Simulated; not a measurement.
# Photoemission and inverse photoemission of Ba₃MgTa₂O₉

Ba₃MgTa₂O₉, trigonal, space group P3̄m1 (No. 164), with a = 5.774 Å and c = 7.094 Å. Computed with r²SCAN (a plane-wave cutoff of 500 eV and 6 × 6 × 4 k-points); the density of states was taken on 6 × 6 × 6 k-points. Each shell's density of states is weighted with its atomic cross section and its angular factor (linearly polarised light, analyser at 0°) and broadened (Gaussian of 0.3 eV, Lorentzian of 0.05 eV growing by 0.08 eV per eV of depth). The inverse spectrum is the broadened density of empty states without matrix elements.

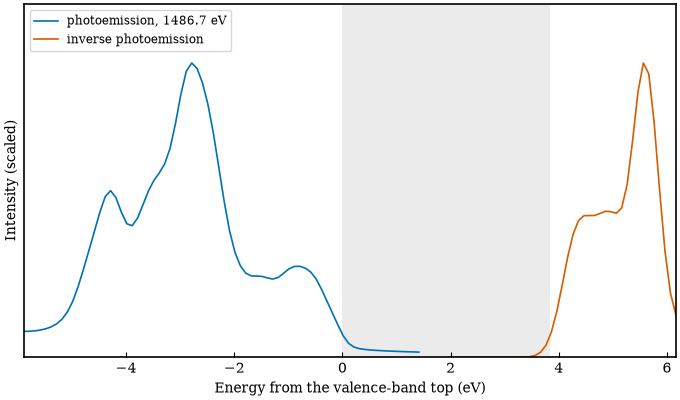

The levels leave a gap of 3.8 eV (shaded). Read at a tenth of each curve's maximum in the plot, the two spectra stand 4.0 eV apart. By the density of states the highest filled states are nearly all O 2p (95 %); the lowest empty ones are mostly Ta 5d (69 %) with O 2p (21 %). Weighted with their cross sections, the filled states in the plot are mostly Ta 5d (67 %) with O 2p (22 %).

r²SCAN as a rule gives too small a gap. Spin–orbit coupling is left out; it splits the Ba 5p level in two, over 1 eV apart.

Cost of the run (SCF, states at listed k-points, bands and DOS, r2SCAN, spin-polarised, Ba3MgTa2O9, 15 atoms, k-mesh 6×6×4, cutoff 500 eV, dense mesh 6×6×6): 3.4 min of wall time on 4 threads of AMD EPYC 9R14 (Zen 4), shared host.
